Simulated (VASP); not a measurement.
# The band structure of AgBr, by element

Bromargyrite (AgBr) (space group Fm3̄m, No. 225), with a = 5.774 Å. Calculated in VASP with the LDA+U functional (a plane-wave cutoff of 350 eV and 6 × 6 × 6 k-points). The size of the dots shows how much of each state lies on each element, as shares of the weight projected on atoms.

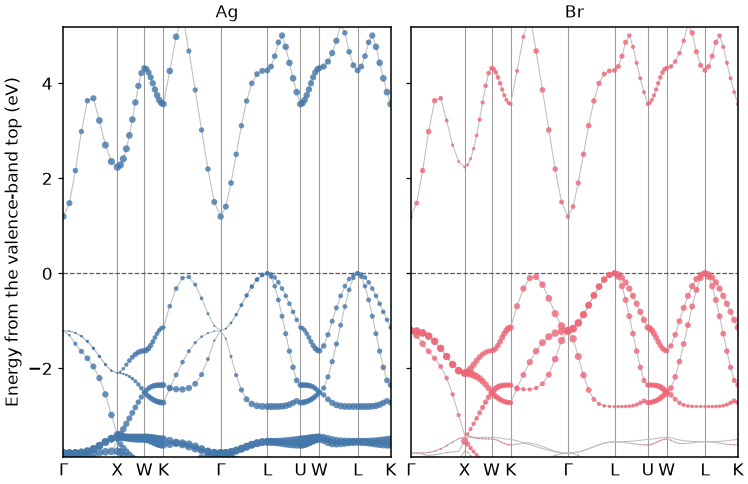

At the valence-band top, at L, 66 % of the weight lies on Br and 34 % on Ag. At the conduction-band bottom, at Γ, 68 % of the weight lies on Ag and 32 % on Br. Along this path the valence-band top lies at L and the conduction-band bottom at Γ. That makes an indirect gap of 1.20 eV. Vertical transitions start at 2.40 eV, at Γ. Spin–orbit coupling isn't included.

The run (VASP, SCF and bands, LDA+U, AgBr, 2 atoms, k-mesh 6×6×6, cutoff 350 eV) took 8 s on 4 MPI ranks of Intel Xeon 6975P-C (Granite Rapids), shared host.
